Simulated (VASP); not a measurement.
# Atoms in RbCl

RbCl (space group Fm3̄m, No. 225), with a = 6.543 Å. The picture shows the structure after relaxing cell and atoms with PBEsol in VASP.

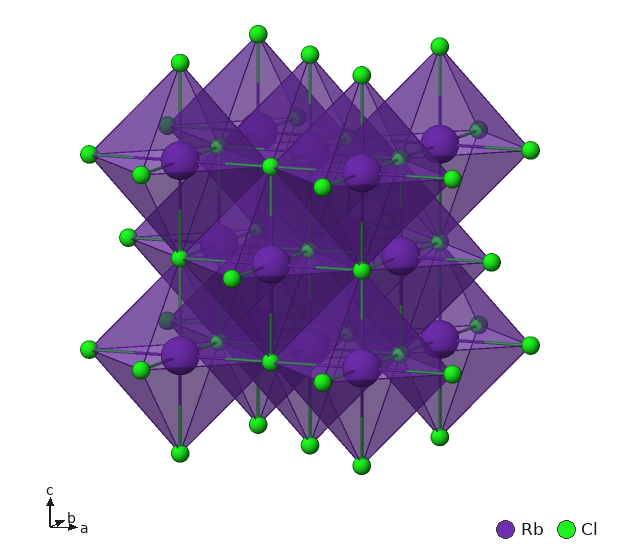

The Rb atoms sit inside the shaded polyhedra. The frame is the conventional cell. Atoms beyond the cell are drawn where they complete the neighbours of those inside.

Around each Rb lie six Cl, at the corners of a regular octahedron, 3.27 Å away. The RbCl₆ octahedra share edges and corners with one another. Each Cl is bound to six Rb. The bonds link all atoms into one three-dimensional net.

The conventional cell holds 4 formula units in 280.2 Å³, which makes a density of 2.87 g/cm³.

Measured cost: 25 s on 4 MPI ranks of AMD EPYC 7R43 (Zen 3), shared host (VASP, cell relaxation, PBEsol, RbCl, 2 atoms, k-mesh 8×8×8, cutoff 450 eV).
